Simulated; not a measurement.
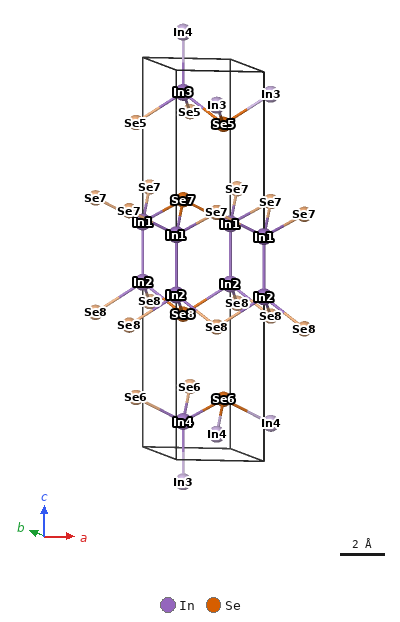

**Figure 1.** The structure as given in the input (ball-and-stick view of the cell of the calculation, seen slightly off an axis; neighbours outside the cell are drawn fainter; atoms are numbered from 1 in the order of the input).

## Run report: InSe, geometry relaxation (part 1 of 2)

- system: InSe (8 atoms in the cell)
- method: DFT PBE+D3(BJ), scalar-relativistic, plane waves, PAW, PAW set soft_1, no spin polarisation

The structure derives from a Materials Project entry. Figures and captions count atoms from 1; the log counts them from 0 in places.

## Input
```yaml
crystal:
  lattice:
    - [4.0473293151, 0.0, 0.0]
    - [-2.0236646576, 3.5050900044, 0.0]
    - [0.0, 0.0, 18.05206491]
  atoms:
    - { symbol: In, position: [0.0, 0.0, 0.57739368] }
    - { symbol: In, position: [0.0, 0.0, 0.42260632] }
    - { symbol: In, position: [0.33333333, 0.66666667, 0.92260951] }
    - { symbol: In, position: [0.33333333, 0.66666667, 0.07739049] }
    - { symbol: Se, position: [0.66666667, 0.33333333, 0.85300007] }
    - { symbol: Se, position: [0.66666667, 0.33333333, 0.14699993] }
    - { symbol: Se, position: [0.33333333, 0.66666667, 0.64701572] }
    - { symbol: Se, position: [0.33333333, 0.66666667, 0.35298428] }
basis:
  ecutwfc: 420
kpoints:
  mp_grid: { grid: [9, 9, 2] }
hamiltonian:
  xc: pbe
  pseudopotentials: { kind: paw, paw: { folder: soft_1 } }
  dispersion: d3bj
scf:
  occupations: { method: gaussian, width: 0.02 }
output:
  forces: true
  stress: true
  eigenvalues: true
relax:
  adjacent_minimum: "off"
  f_tol: 0.005
  max_steps: 80
  cell: { stress_tol: 0.05 }
```

Machine: 4 threads of Arm Neoverse V1, 24 GiB of memory available, shared host.

Launched with:
```bash
dft run input.yaml --threads 4 --pin off --max-ram 8192MiB --backend cpu --events-out ev --progress --plain --runs-dir out
```

## The program's output
```
Engine: dft, aarch64-unknown-linux-gnu
Pseudopotentials: kind: paw
Pseudopotential: In, paw, valence charge 13, recommended cutoff 420 eV (normal), [file]
Pseudopotential: Se, paw, valence charge 16, recommended cutoff 420 eV (normal), [file]
Functional definition: PBE
  parameter kappa = 0.804
  parameter beta = 0.06672455060314922
  exchange = pbe_x(kappa = kappa, mu = beta*pi^2/3)
  correlation = pbe_c(beta = beta)
Crystal: 8 atoms, lattice volume = 256.091 Å³
Basis set: ecut = 420 eV, 4981 PW (Γ), exchange–correlation on 60×60×250 points (8 copies of the dense FFT grid, shifted against one another)
Bands: 70, of which v1, the nominal top of the filled ones, is band 58 counted from 1 (57 counted from 0)
Symmetry: 12 space group operations
Space group: P-6m2 (ITA 187), of the structure as read, at distance tolerance 6.4e-5 Å
k-points: 24 of 162 (time reversal used)
Non-local potential: In, projectors of the file, l = 0: 2, l = 1: 2, l = 2: 2, l = 3: 1
Non-local potential: Se, projectors of the file, l = 0: 2, l = 1: 2, l = 2: 3, l = 3: 1
PAW form: soft (Blöchl's): semilocal exchange-correlation on the pseudo side does not see the compensation charge
PAW one-centre angular grid: In, 590 points (default); XC on 64 Gauss nodes
PAW one-centre angular grid: Se, 590 points (default); XC on 64 Gauss nodes
Initial density: superposition of atomic densities (chi_scale 0.1, normalization cell, long waves kept (reshape's long-wave potential 0.79 eV rms))
Initial wavefunctions: pseudopotential atomic-orbital guess
Functional: x = pbe(κ = 0.804, μ = 0.2195149727645171), c = pbe(β = 0.06672455060314922)
SCF iter   1: F=—  HF=-44279.388127 eV  |F-HF|=—  |Δ(HF+E_count)|=         —  Δρ=4.67e-2  dr2=2.83e1  ethr=3.10e-3  ⟨swp⟩=6.1  Hψ=6649  notcnv=0
preconditioner: auto → Resta (q_TF=auto, 2.391 Å⁻¹)  ε∞=2.9  [insulator: Δε(μ)=0.606 eV  Ē_g=14.544 eV  σ=0.020 eV  W_gap=1.00  n_scr=66 (ndim 8)  ℏωp=20.2 eV  f_vac=0.113  D(μ)=0.00/eV (n_scr^D=0)  ε∞_Penn≈2.9]
SCF iter   2: F=—  HF=-44274.709621 eV  |F-HF|=—  |Δ(HF+E_count)|=    4.68e0  Δρ=1.92e-2  dr2=1.24e0  ethr=3.10e-3  ⟨swp⟩=4.5  Hψ=3205  notcnv=0  defer=176
SCF iter   3: F=—  HF=-44274.398232 eV  |F-HF|=—  |Δ(HF+E_count)|=   3.11e-1  Δρ=1.09e-2  dr2=2.53e-1  ethr=1.07e-3  ⟨swp⟩=3.3  Hψ=3472  notcnv=0  defer=176
SCF iter   4: F=—  HF=-44274.340250 eV  |F-HF|=—  |Δ(HF+E_count)|=   5.80e-2  Δρ=1.39e-3  dr2=1.31e-2  ethr=2.18e-4  ⟨swp⟩=3.0  Hψ=3008  notcnv=0  defer=176
SCF iter   5: F=—  HF=-44274.337318 eV  |F-HF|=—  |Δ(HF+E_count)|=   2.93e-3  Δρ=8.08e-4  dr2=2.28e-3  ethr=1.13e-5  ⟨swp⟩=2.0  Hψ=3008  notcnv=0  defer=176
SCF iter   6: F=—  HF=-44274.339306 eV  |F-HF|=—  |Δ(HF+E_count)|=   1.99e-3  Δρ=2.16e-4  dr2=5.07e-4  ethr=1.97e-6  ⟨swp⟩=2.0  Hψ=1988  notcnv=0  defer=176
SCF iter   7: F=—  HF=-44274.339385 eV  |F-HF|=—  |Δ(HF+E_count)|=   7.96e-5  Δρ=5.38e-5  dr2=3.14e-5  ethr=4.37e-7  ⟨swp⟩=2.0  Hψ=1808  notcnv=0  defer=176
SCF iter   8: F=—  HF=-44274.339384 eV  |F-HF|=—  |Δ(HF+E_count)|=   1.40e-6  Δρ=1.57e-5  dr2=1.58e-6  ethr=2.71e-8  ⟨swp⟩=2.2  Hψ=2302  notcnv=0  defer=176
SCF iter   9: F=—  HF=-44274.339385 eV  |F-HF|=—  |Δ(HF+E_count)|=   1.20e-6  Δρ=8.60e-6  dr2=8.77e-7  ethr=1.36e-9  ⟨swp⟩=2.0  Hψ=2838  notcnv=0  defer=176
SCF iter  10: F=-44274.339385 eV  HF=-44274.339385 eV  |F-HF|=2.01e-8  |Δ(HF+E_count)|=   6.39e-9  Δρ=3.12e-6  dr2=3.62e-8  ethr=8.62e-11  ⟨swp⟩=11.0  Hψ=8878  notcnv=0
SCF 1 converged in 10 iterations: F = -44274.339385 eV  dr2 = 3.62e-8
  greatest PAW one-centre occupation: 1.000 electrons in one spin orbital (limit 2), on the Se atom at site 7 (counted from 0), in its partial waves of l = 2
relax step   1: F+E_penalty+E_count = -44274.33938512 eV  Δ(F+E_penalty+E_count) = +0.000e0 eV  max|allowed force component| = 2.429e-1 eV/Å  Δτ_max = 0.0000 Å  P = -0.069 GPa  Ω = 256.091 Å³  (10 SCF iters, dr2 threshold 1.00e-7 eV, accepted)
Crystal: 8 atoms, lattice volume = 242.715 Å³
Basis set: ecut = 420 eV, 4763 PW (Γ), exchange–correlation on 60×60×250 points (8 copies of the dense FFT grid, shifted against one another)
Initial density: handed on by an earlier stage of this run
Initial wavefunctions: those handed on with the density
iter 1 solved again at ethr=5.76e-4 eV; its pass at ethr=3.10e-3 eV (dr2=6.68e-1 eV) is discarded
SCF iter   1: F=—  HF=-44274.569651 eV  |F-HF|=—  |Δ(HF+E_count)|=         —  Δρ=1.49e-2  dr2=6.77e-1  ethr=5.76e-4  ⟨swp⟩=2.2  Hψ=7436  notcnv=0
preconditioner: auto → Resta (q_TF=auto, 2.412 Å⁻¹)  ε∞=3.2  [insulator: Δε(μ)=0.640 eV  Ē_g=13.890 eV  σ=0.020 eV  W_gap=1.00  n_scr=66 (ndim 8)  ℏωp=20.8 eV  f_vac=0.092  D(μ)=0.00/eV (n_scr^D=0)  ε∞_Penn≈3.2]
SCF iter   2: F=—  HF=-44274.402492 eV  |F-HF|=—  |Δ(HF+E_count)|=   1.67e-1  Δρ=6.01e-3  dr2=5.95e-2  ethr=5.76e-4  ⟨swp⟩=3.0  Hψ=2487  notcnv=0
SCF iter   3: F=—  HF=-44274.391577 eV  |F-HF|=—  |Δ(HF+E_count)|=   1.09e-2  Δρ=2.04e-3  dr2=7.44e-3  ethr=5.13e-5  ⟨swp⟩=3.0  Hψ=3504  notcnv=0
SCF iter   4: F=—  HF=-44274.394742 eV  |F-HF|=—  |Δ(HF+E_count)|=   3.16e-3  Δρ=8.78e-4  dr2=1.36e-3  ethr=6.41e-6  ⟨swp⟩=2.0  Hψ=3378  notcnv=0  defer=38
SCF iter   5: F=—  HF=-44274.395579 eV  |F-HF|=—  |Δ(HF+E_count)|=   8.37e-4  Δρ=2.09e-4  dr2=1.10e-4  ethr=1.17e-6  ⟨swp⟩=2.0  Hψ=3280  notcnv=0  defer=38
SCF iter   6: F=—  HF=-44274.395508 eV  |F-HF|=—  |Δ(HF+E_count)|=   7.12e-5  Δρ=6.32e-5  dr2=1.78e-5  ethr=9.52e-8  ⟨swp⟩=2.0  Hψ=3034  notcnv=0  defer=38
SCF iter   7: F=—  HF=-44274.395533 eV  |F-HF|=—  |Δ(HF+E_count)|=   2.57e-5  Δρ=2.89e-5  dr2=2.61e-6  ethr=1.54e-8  ⟨swp⟩=2.0  Hψ=2052  notcnv=0  defer=38
SCF iter   8: F=-44274.395538 eV  HF=-44274.395537 eV  |F-HF|=1.50e-7  |Δ(HF+E_count)|=   4.00e-6  Δρ=6.27e-6  dr2=1.59e-7  ethr=6.90e-10  ⟨swp⟩=7.6  Hψ=7192  notcnv=0
SCF 2 converged in 8 iterations: F = -44274.395538 eV  dr2 = 1.59e-7
  greatest PAW one-centre occupation: 1.000 electrons in one spin orbital (limit 2), on the Se atom at site 6 (counted from 0), in its partial waves of l = 2
relax step   2: F+E_penalty+E_count = -44274.39553765 eV  Δ(F+E_penalty+E_count) = -5.615e-2 eV  max|allowed force component| = 2.877e-1 eV/Å  Δτ_max = 0.1932 Å  P = -0.970 GPa  Ω = 242.715 Å³  energy of the carried Pulay correction = +1.457e-3 eV  (8 SCF iters, dr2 threshold 8.00e-7 eV, accepted)
Crystal: 8 atoms, lattice volume = 237.724 Å³
Basis set: ecut = 420 eV, 4677 PW (Γ), exchange–correlation on 60×60×250 points (8 copies of the dense FFT grid, shifted against one another)
iter 1 solved again at ethr=1.56e-5 eV; its pass at ethr=3.10e-3 eV (dr2=1.81e-2 eV) is discarded
SCF iter   1: F=—  HF=-44274.465802 eV  |F-HF|=—  |Δ(HF+E_count)|=         —  Δρ=3.58e-3  dr2=1.82e-2  ethr=1.56e-5  ⟨swp⟩=3.2  Hψ=8807  notcnv=0
preconditioner: auto → Resta (q_TF=auto, 2.421 Å⁻¹)  ε∞=3.3  [insulator: Δε(μ)=0.526 eV  Ē_g=13.902 eV  σ=0.020 eV  W_gap=1.00  n_scr=66 (ndim 8)  ℏωp=21.0 eV  f_vac=0.080  D(μ)=0.00/eV (n_scr^D=0)  ε∞_Penn≈3.3]
SCF iter   2: F=—  HF=-44274.461733 eV  |F-HF|=—  |Δ(HF+E_count)|=   4.07e-3  Δρ=1.62e-3  dr2=2.77e-3  ethr=1.56e-5  ⟨swp⟩=4.0  Hψ=3322  notcnv=0
SCF iter   3: F=—  HF=-44274.461703 eV  |F-HF|=—  |Δ(HF+E_count)|=   2.95e-5  Δρ=3.95e-4  dr2=4.06e-4  ethr=2.39e-6  ⟨swp⟩=2.0  Hψ=3360  notcnv=0
SCF iter   4: F=—  HF=-44274.461789 eV  |F-HF|=—  |Δ(HF+E_count)|=   8.65e-5  Δρ=1.70e-4  dr2=7.03e-5  ethr=3.50e-7  ⟨swp⟩=2.0  Hψ=3156  notcnv=0
SCF iter   5: F=—  HF=-44274.461818 eV  |F-HF|=—  |Δ(HF+E_count)|=   2.83e-5  Δρ=3.78e-5  dr2=4.14e-6  ethr=6.06e-8  ⟨swp⟩=3.0  Hψ=2655  notcnv=0
SCF iter   6: F=-44274.461824 eV  HF=-44274.461823 eV  |F-HF|=1.06e-6  |Δ(HF+E_count)|=   4.88e-6  Δρ=1.37e-5  dr2=6.46e-7  ethr=6.90e-10  ⟨swp⟩=7.8  Hψ=8027  notcnv=0
SCF 3 converged in 6 iterations: F = -44274.461824 eV  dr2 = 6.46e-7
relax step   3: F+E_penalty+E_count = -44274.46182378 eV  Δ(F+E_penalty+E_count) = -6.629e-2 eV  max|allowed force component| = 1.077e-1 eV/Å  Δτ_max = 0.0347 Å  P = -0.356 GPa  Ω = 237.724 Å³  energy of the carried Pulay correction = +2.035e-3 eV  (6 SCF iters, dr2 threshold 8.00e-7 eV, accepted)
Crystal: 8 atoms, lattice volume = 230.942 Å³
Basis set: ecut = 420 eV, 4543 PW (Γ), exchange–correlation on 60×60×250 points (8 copies of the dense FFT grid, shifted against one another)
iter 1 solved again at ethr=4.83e-5 eV; its pass at ethr=3.10e-3 eV (dr2=5.61e-2 eV) is discarded
SCF iter   1: F=—  HF=-44274.489484 eV  |F-HF|=—  |Δ(HF+E_count)|=         —  Δρ=6.01e-3  dr2=5.65e-2  ethr=4.83e-5  ⟨swp⟩=3.4  Hψ=9060  notcnv=0
preconditioner: auto → Resta (q_TF=auto, 2.432 Å⁻¹)  ε∞=3.3  [insulator: Δε(μ)=0.229 eV  Ē_g=13.953 eV  σ=0.020 eV  W_gap=1.00  n_scr=66 (ndim 8)  ℏωp=21.3 eV  f_vac=0.066  D(μ)=0.00/eV (n_scr^D=0)  ε∞_Penn≈3.3]
SCF iter   2: F=—  HF=-44274.475368 eV  |F-HF|=—  |Δ(HF+E_count)|=   1.41e-2  Δρ=2.62e-3  dr2=6.74e-3  ethr=4.83e-5  ⟨swp⟩=3.4  Hψ=2827  notcnv=0
SCF iter   3: F=—  HF=-44274.475174 eV  |F-HF|=—  |Δ(HF+E_count)|=   1.94e-4  Δρ=6.49e-4  dr2=7.22e-4  ethr=5.81e-6  ⟨swp⟩=2.3  Hψ=3379  notcnv=0
SCF iter   4: F=—  HF=-44274.475565 eV  |F-HF|=—  |Δ(HF+E_count)|=   3.91e-4  Δρ=3.13e-4  dr2=1.69e-4  ethr=6.22e-7  ⟨swp⟩=2.0  Hψ=3352  notcnv=0
SCF iter   5: F=—  HF=-44274.475673 eV  |F-HF|=—  |Δ(HF+E_count)|=   1.08e-4  Δρ=1.01e-4  dr2=2.19e-5  ethr=1.46e-7  ⟨swp⟩=2.0  Hψ=3072  notcnv=0
SCF iter   6: F=—  HF=-44274.475685 eV  |F-HF|=—  |Δ(HF+E_count)|=   1.22e-5  Δρ=2.44e-5  dr2=2.00e-6  ethr=1.89e-8  ⟨swp⟩=2.0  Hψ=3072  notcnv=0
SCF iter   7: F=-44274.475689 eV  HF=-44274.475688 eV  |F-HF|=6.57e-7  |Δ(HF+E_count)|=   3.16e-6  Δρ=9.80e-6  dr2=3.20e-7  ethr=6.90e-10  ⟨swp⟩=8.0  Hψ=7981  notcnv=0
SCF 4 converged in 7 iterations: F = -44274.475689 eV  dr2 = 3.20e-7
relax step   4: F+E_penalty+E_count = -44274.47568896 eV  Δ(F+E_penalty+E_count) = -1.387e-2 eV  max|allowed force component| = 3.814e-2 eV/Å  Δτ_max = 0.0671 Å  P = +0.271 GPa  Ω = 230.942 Å³  energy of the carried Pulay correction = +2.855e-3 eV  (7 SCF iters, dr2 threshold 8.00e-7 eV, accepted)
Crystal: 8 atoms, lattice volume = 235.221 Å³
Basis set: ecut = 420 eV, 4591 PW (Γ), exchange–correlation on 60×60×250 points (8 copies of the dense FFT grid, shifted against one another)
iter 1 solved again at ethr=3.00e-5 eV; its pass at ethr=3.10e-3 eV (dr2=3.48e-2 eV) is discarded
SCF iter   1: F=—  HF=-44274.488512 eV  |F-HF|=—  |Δ(HF+E_count)|=         —  Δρ=3.72e-3  dr2=3.55e-2  ethr=3.00e-5  ⟨swp⟩=3.2  Hψ=8365  notcnv=0
preconditioner: auto → Resta (q_TF=auto, 2.425 Å⁻¹)  ε∞=3.3  [insulator: Δε(μ)=0.340 eV  Ē_g=13.897 eV  σ=0.020 eV  W_gap=1.00  n_scr=66 (ndim 8)  ℏωp=21.1 eV  f_vac=0.082  D(μ)=0.00/eV (n_scr^D=0)  ε∞_Penn≈3.3]
SCF iter   2: F=—  HF=-44274.479828 eV  |F-HF|=—  |Δ(HF+E_count)|=   8.68e-3  Δρ=1.54e-3  dr2=2.91e-3  ethr=3.00e-5  ⟨swp⟩=3.0  Hψ=2506  notcnv=0
SCF iter   3: F=—  HF=-44274.479588 eV  |F-HF|=—  |Δ(HF+E_count)|=   2.40e-4  Δρ=4.51e-4  dr2=2.51e-4  ethr=2.51e-6  ⟨swp⟩=2.1  Hψ=3362  notcnv=0
SCF iter   4: F=—  HF=-44274.479817 eV  |F-HF|=—  |Δ(HF+E_count)|=   2.29e-4  Δρ=2.18e-4  dr2=6.54e-5  ethr=2.16e-7  ⟨swp⟩=2.0  Hψ=3339  notcnv=0
SCF iter   5: F=—  HF=-44274.479882 eV  |F-HF|=—  |Δ(HF+E_count)|=   6.51e-5  Δρ=4.71e-5  dr2=4.64e-6  ethr=5.64e-8  ⟨swp⟩=2.0  Hψ=3072  notcnv=0
SCF iter   6: F=—  HF=-44274.479884 eV  |F-HF|=—  |Δ(HF+E_count)|=   2.37e-6  Δρ=1.36e-5  dr2=7.78e-7  ethr=4.00e-9  ⟨swp⟩=2.0  Hψ=3072  notcnv=0
SCF iter   7: F=-44274.479886 eV  HF=-44274.479886 eV  |F-HF|=2.16e-7  |Δ(HF+E_count)|=   1.36e-6  Δρ=6.15e-6  dr2=1.29e-7  ethr=2.54e-10  ⟨swp⟩=7.7  Hψ=7771  notcnv=0
SCF 5 converged in 7 iterations: F = -44274.479886 eV  dr2 = 1.29e-7
relax step   5: F+E_penalty+E_count = -44274.47988592 eV  Δ(F+E_penalty+E_count) = -4.197e-3 eV  max|allowed force component| = 2.653e-2 eV/Å  Δτ_max = 0.0463 Å  P = +0.006 GPa  Ω = 235.221 Å³  energy of the carried Pulay correction = +2.333e-3 eV  (7 SCF iters, dr2 threshold 2.94e-7 eV, accepted)
Crystal: 8 atoms, lattice volume = 234.401 Å³
iter 1 solved again at ethr=1.80e-6 eV; its pass at ethr=3.10e-3 eV (dr2=2.09e-3 eV) is discarded
SCF iter   1: F=—  HF=-44274.480964 eV  |F-HF|=—  |Δ(HF+E_count)|=         —  Δρ=9.43e-4  dr2=2.03e-3  ethr=1.80e-6  ⟨swp⟩=3.0  Hψ=7014  notcnv=0
preconditioner: auto → Resta (q_TF=auto, 2.426 Å⁻¹)  ε∞=3.3  [insulator: Δε(μ)=0.288 eV  Ē_g=13.914 eV  σ=0.020 eV  W_gap=1.00  n_scr=66 (ndim 8)  ℏωp=21.1 eV  f_vac=0.077  D(μ)=0.00/eV (n_scr^D=0)  ε∞_Penn≈3.3]
SCF iter   2: F=—  HF=-44274.480447 eV  |F-HF|=—  |Δ(HF+E_count)|=   5.17e-4  Δρ=3.77e-4  dr2=1.75e-4  ethr=1.75e-6  ⟨swp⟩=2.0  Hψ=2211  notcnv=0
SCF iter   3: F=—  HF=-44274.480421 eV  |F-HF|=—  |Δ(HF+E_count)|=   2.54e-5  Δρ=1.10e-4  dr2=1.54e-5  ethr=1.51e-7  ⟨swp⟩=2.0  Hψ=3168  notcnv=0
SCF iter   4: F=—  HF=-44274.480426 eV  |F-HF|=—  |Δ(HF+E_count)|=   4.52e-6  Δρ=5.41e-5  dr2=3.83e-6  ethr=1.33e-8  ⟨swp⟩=2.0  Hψ=3072  notcnv=0
SCF iter   5: F=—  HF=-44274.480430 eV  |F-HF|=—  |Δ(HF+E_count)|=   3.58e-6  Δρ=1.50e-5  dr2=4.53e-7  ethr=3.30e-9  ⟨swp⟩=2.0  Hψ=3072  notcnv=0
SCF iter   6: F=-44274.480430 eV  HF=-44274.480430 eV  |F-HF|=5.68e-8  |Δ(HF+E_count)|=   5.62e-8  Δρ=3.17e-6  dr2=4.10e-8  ethr=3.79e-11  ⟨swp⟩=4.4  Hψ=7963  notcnv=0
SCF 6 converged in 6 iterations: F = -44274.480430 eV  dr2 = 4.10e-8
relax step   6: F+E_penalty+E_count = -44274.48042963 eV  Δ(F+E_penalty+E_count) = -5.437e-4 eV  max|allowed force component| = 2.802e-3 eV/Å  Δτ_max = 0.0122 Å  P = -0.001 GPa  Ω = 234.401 Å³  energy of the carried Pulay correction = +2.432e-3 eV  (6 SCF iters, dr2 threshold 4.40e-8 eV, accepted)
Basis set: ecut = 420 eV, 4591 PW (Γ), exchange–correlation on 54×54×240 points (8 copies of the dense FFT grid, shifted against one another)
Initial wavefunctions: pseudopotential atomic-orbital guess (no wavefunctions were taken with the density)
iter 1 solved again at ethr=1.74e-7 eV; its pass at ethr=3.10e-3 eV (dr2=2.02e-4 eV) is discarded
SCF iter   1: F=—  HF=-44274.478448 eV  |F-HF|=—  |Δ(HF+E_count)|=         —  Δρ=8.67e-5  dr2=3.43e-6  ethr=1.74e-7  ⟨swp⟩=3.0  Hψ=11067  notcnv=0
preconditioner: auto → Resta (q_TF=auto, 2.426 Å⁻¹)  ε∞=3.3  [insulator: Δε(μ)=0.297 eV  Ē_g=13.911 eV  σ=0.020 eV  W_gap=1.00  n_scr=66 (ndim 8)  ℏωp=21.1 eV  f_vac=0.078  D(μ)=0.00/eV (n_scr^D=0)  ε∞_Penn≈3.3]
SCF iter   2: F=—  HF=-44274.478451 eV  |F-HF|=—  |Δ(HF+E_count)|=   3.11e-6  Δρ=4.40e-5  dr2=9.66e-7  ethr=2.96e-9  ⟨swp⟩=2.0  Hψ=2869  notcnv=0
SCF iter   3: F=—  HF=-44274.478452 eV  |F-HF|=—  |Δ(HF+E_count)|=   9.09e-7  Δρ=1.00e-5  dr2=6.52e-8  ethr=8.32e-10  ⟨swp⟩=2.1  Hψ=2543  notcnv=0
SCF iter   4: F=—  HF=-44274.478452 eV  |F-HF|=—  |Δ(HF+E_count)|=   4.62e-8  Δρ=7.82e-7  dr2=1.67e-9  ethr=5.62e-11  ⟨swp⟩=2.0  Hψ=2974  notcnv=0
SCF iter   5: F=—  HF=-44274.478452 eV  |F-HF|=—  |Δ(HF+E_count)|=   1.30e-9  Δρ=4.02e-7  dr2=5.94e-10  ethr=1.44e-12  ⟨swp⟩=2.0  Hψ=3072  notcnv=0
SCF iter   6: F=—  HF=-44274.478452 eV  |F-HF|=—  |Δ(HF+E_count)|=  6.98e-10  Δρ=1.68e-7  dr2=2.07e-10  ethr=1.00e-12  ⟨swp⟩=3.0  Hψ=3090  notcnv=0
SCF iter   7: F=-44274.478452 eV  HF=-44274.478452 eV  |F-HF|=2.91e-11  |Δ(HF+E_count)|=  2.04e-10  Δρ=6.58e-8  dr2=1.95e-11  ethr=1.00e-12  ⟨swp⟩=4.6  Hψ=5090  notcnv=0
SCF 7 converged in 7 iterations: F = -44274.478452 eV  dr2 = 1.95e-11
relax step   7: F+E_penalty+E_count = -44274.47845179 eV  Δ(F+E_penalty+E_count) = +1.978e-3 eV  max|allowed force component| = 2.741e-3 eV/Å  Δτ_max = 0.0000 Å  P = -0.006 GPa  Ω = 234.401 Å³  stress off target by 1.52e-2 GPa  SCF on the basis re-selected at this cell (its energy is not comparable with the rows above)  (7 SCF iters)
```

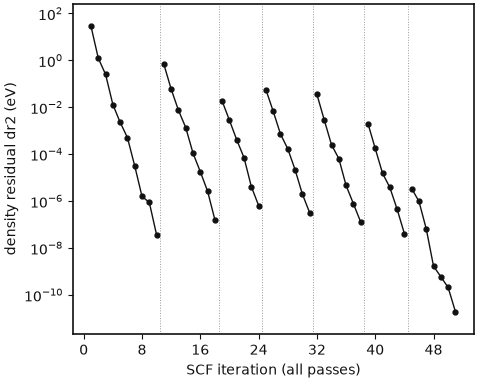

**Figure 2.** Convergence of the self-consistent field: density residual dr2 against the SCF iteration. The dotted lines part the SCF passes of the relaxation: geometry steps, rejected trials and re-solves on a re-selected basis. The 7 passes take 6 to 10 iterations each, 51 in all.

Timing: the PBE+D3(BJ) cell relaxation behind this (8 atoms in its input) took 92 s of wall time on 4 threads of Arm Neoverse V1. The machine was shared with other jobs. The program was a development build.
